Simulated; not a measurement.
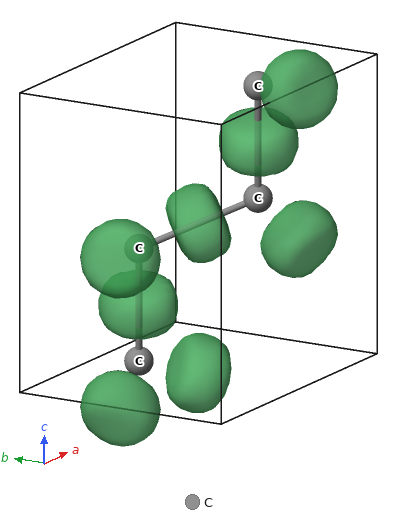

Figure. C. Isosurface of the electron localisation function at 0.75 (green), seen at an oblique angle. Only the valence region is drawn (cores and ρ < 0.01 e/Å³ removed). Sticks mark near contacts.

Space group P6₃/mmc; computed pressure about 13 GPa in this cell.

All numbers below come from Kohn-Sham DFT of a periodic cell, PBE, built-in PAW.

Core electrons are frozen (PAW), and the valence fields are smoothed inside the atomic spheres.

Input file:

```
crystal:
  lattice:
    - [2.5051726443, 0.0, 0.0]
    - [-1.2525863222, 2.1695431509, 0.0]
    - [0.0, 0.0, 4.0909575564]
  atoms:
    - { symbol: C, position: [0.6666666667, 0.3333333333, 0.9375] }
    - { symbol: C, position: [0.3333333333, 0.6666666667, 0.4375] }
    - { symbol: C, position: [0.6666666667, 0.3333333333, 0.5625] }
    - { symbol: C, position: [0.3333333333, 0.6666666667, 0.0625] }
hamiltonian:
  xc: pbe
  pseudopotentials: { kind: paw }
kpoints:
  mp_grid: { grid: [12, 12, 7] }
scf:
  occupations: { method: fermi_dirac, width: 0.05 }
output:
  forces: true
  stress: true
  eigenvalues: true
  write_density: true
  write_potential: true
  elf: true
  volumetric_format: npy
```

Launched as:

```sh
dft run input.yaml --threads 2 --pin off --max-ram 5120MiB --backend cpu --events-out ev --progress --plain --runs-dir out
```

Below, planes, directions and counts refer to the conventional cell (a = 2.51 Å, b = 2.51 Å, c = 4.09 Å, α = 90.00°, β = 90.00°, γ = 120.00°).

Describe the localisation domains.

The surface consists of eight regions between bonded C–C atoms (shared pairs), counted in one cell of 4 atoms. Regions shared between cells count once. Along the contacts the grid gives the following. C–C (1.53 Å): the ELF peaks at about 0.95 between the atoms, as expected for a covalent bond.
